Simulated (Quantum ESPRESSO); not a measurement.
# Pt: electrical resistivity against temperature

Pt (space group Fm3̄m, No. 225); a = 3.889 Å. Computed with LDA in Quantum ESPRESSO: phonons by linear response on 4 × 4 × 4 wavevectors and couplings interpolated to a 32 × 32 × 32 mesh.

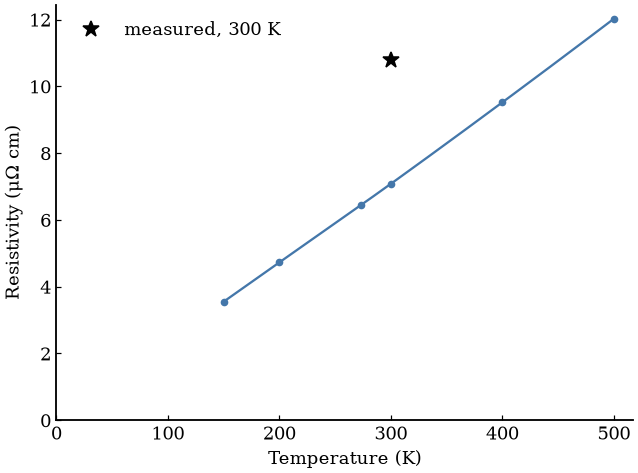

At 300 K scattering by phonons gives 7.08 μΩ cm. The measured resistivity of Pt is 10.8 μΩ cm, so the calculation is 34 % too low. Above room temperature the resistivity rises as T to the power 1.04, in proportion to T, as the number of phonons does. Impurities, defects and surfaces, which add to the resistivity of a real sample, are left out.

Spin–orbit coupling is left out; with Pt in the crystal it can change these values noticeably.

Measured cost of this study's runs, whether or not they are used above (LDA, Pt, 1 atom, cutoff 1034 eV), all on 8 MPI ranks of Arm Neoverse N1, shared host:

| program | run | k-mesh | q-mesh | fine q-mesh | dense mesh | wall time |
| --- | --- | --- | --- | --- | --- | --- |
| Quantum ESPRESSO's pw.x | SCF | 12×12×12 | – | – | – | 5.2 s |
| Quantum ESPRESSO's ph.x | phonons by linear response | 12×12×12 | 4×4×4 | – | – | 24 min |
| Quantum ESPRESSO's epw.x | resistivity from the Boltzmann equation | 8×8×8 | 4×4×4 | 16×16×16 | 32×32×32 | 16 min |

Each time is that of one step. Some steps read the files of earlier runs, which need not all be listed here.

[This study's Quantum ESPRESSO runs used version 7.5.]
